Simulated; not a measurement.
# Magnetic order in a calculation of SrLaNiO₄

SrLaNiO₄ in the tetragonal space group I4mm. Collinear spins, LDA+U. Arrows show the moments; their direction in space is only a way to draw them. Other atoms are drawn small. Thin lines mark a cell that repeats in the calculation.

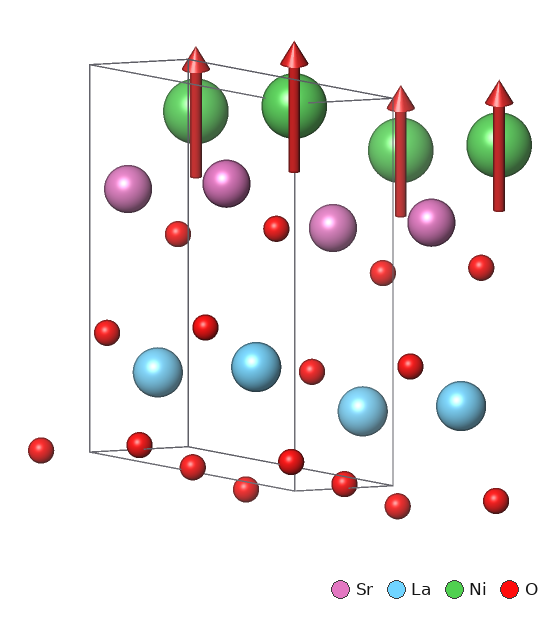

The Ni atoms carry 1.21 μB each, as the program attributes them to the atoms. The cell that ran holds one such atom, so the moments of all Ni atoms are parallel by construction. One run doesn't tell whether another order has a lower energy.

Run time: 42 s on 4 threads of Intel Xeon Platinum 8488C (Sapphire Rapids), shared host (SCF, LDA+U, spin-polarised, SrLaNiO4, 7 atoms, k-mesh 10×10×10, cutoff 420 eV).
